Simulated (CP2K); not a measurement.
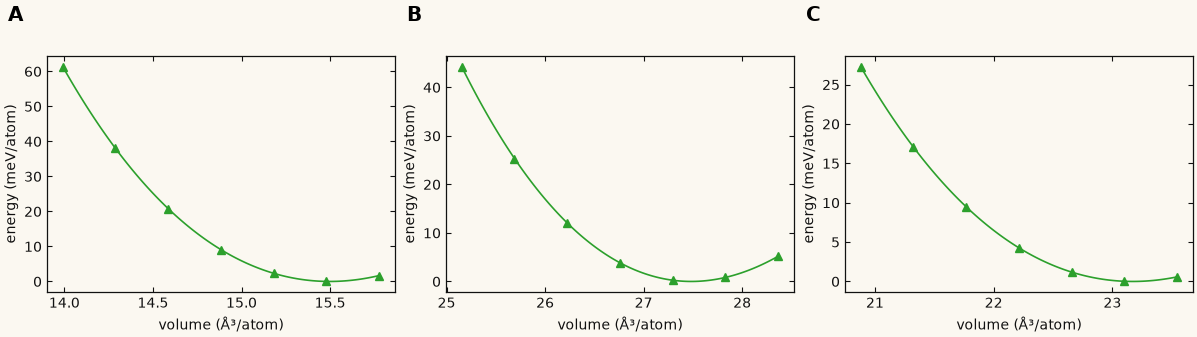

Each panel shows the energy against volume for one of these solids: LiPb, R-3m (No. 166); MgRh, Pm-3m (No. 221); TiTe₂, P-3m1 (No. 164).

Calculation (CP2K 2026.2): DFT in Gaussian orbitals with a plane-wave density, no spin polarisation; energies at scaled volumes of the given cell, shape and fractions fixed, counted from the fit's minimum, third-order Birch-Murnaghan fit. Level: PBE.

Match the panels to the solids.

A is MgRh (energy from 0.01 meV/atom to 61.35 meV/atom, V0 15.5 Å³/atom, B0 111 GPa); B is TiTe₂ (energy from 0.24 meV/atom to 44.27 meV/atom, V0 27.48 Å³/atom, B0 62 GPa); C is LiPb (energy from 0.03 meV/atom to 27.28 meV/atom, V0 23.17 Å³/atom, B0 31.9 GPa).

For LiPb, limits of the calculation: spin-orbit coupling left out, heavy elements; shape and atomic fractions are frozen while scaling, which makes layered, chain and framework solids too stiff.

For TiTe₂, limits of the calculation: shape and atomic fractions are frozen while scaling, which makes layered, chain and framework solids too stiff.

Run times: 3 timed runs behind this (PBE equation of state; inputs of 2 to 3 atoms) took 2.4 to 5.8 min of wall time each, on one thread of Arm Neoverse N1 or Arm Neoverse V2. The hosts were shared with other jobs.
